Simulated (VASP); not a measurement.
# SnO₂: infrared lines

SnO₂ in the tetragonal space group P4₂/mnm, with a = 4.729 Å and c = 3.197 Å. The modes were computed with LDA in VASP, at the computed lattice constants. Each line is drawn with a width of 12 cm⁻¹, chosen for the plot; the lines are those of transverse modes, and the longitudinal ones of polar modes lie higher.

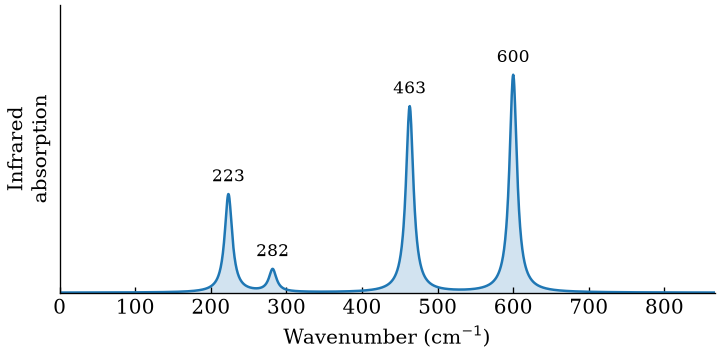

Of the 18 modes at the zone centre three are acoustic. The other 15 lie at 11 frequencies. In the infrared spectrum the mode at 600.0 cm⁻¹ is the strongest.

The run (VASP, DFPT phonons and dielectric response, LDA, SnO2, 6 atoms, k-mesh 6×6×6, cutoff 520 eV) took 5.4 min on 4 MPI ranks of AMD EPYC 9R45 (Zen 5), shared host.
